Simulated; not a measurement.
# Phonons of GaN

GaN (space group P6₃mc, No. 186), with a = 3.183 Å and c = 5.184 Å. The plot shows phonons computed with r²SCAN from the forces in 3 × 3 × 2 supercells with displaced atoms (a plane-wave cutoff of 500 eV and 9 × 9 × 6 k-points for the unit cell), at the computed lattice constants.

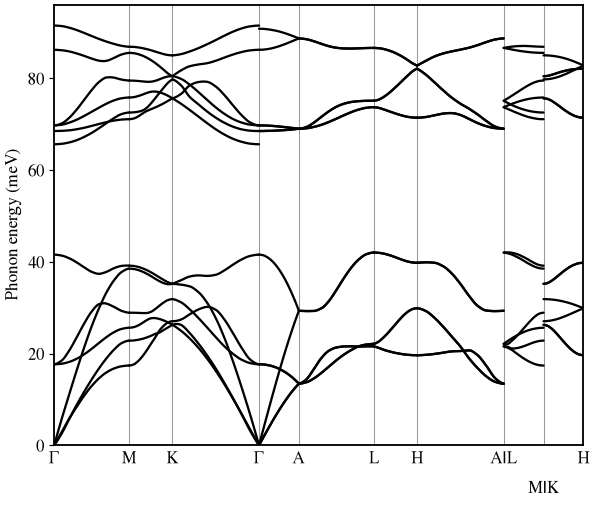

12 branches are drawn, three for each of the four atoms of the primitive cell. The top of the dispersion is 91.5 meV, reached at Γ. Between 42.1 and 65.6 meV there are no modes; this gap parts the lower 6 branches from the upper 6 on these lines. Along Γ–A, for example, the two lowest branches coincide: they are the transverse acoustic pair, which reaches 13.4 meV at A. The zero-point energy comes to 78 meV per atom. The LO–TO splitting is included. It puts the highest mode at Γ, approached from M, at 91.5 meV; without it all modes there would lie at 86.2 meV or below. The splitting depends on the direction from which Γ is reached, so some branches jump there.

Measured cost: 12 min on 1 × NVIDIA GB200 (shared by up to 2 runs) with 18 threads of Arm Neoverse V2, shared host (finite-displacement phonons and thermal conductivity, r2SCAN, GaN, 4 atoms in the unit cell, k-mesh 9×9×6, cutoff 500 eV, supercell 3×3×2, third-order supercell 3×3×2, dense mesh 17×17×9).
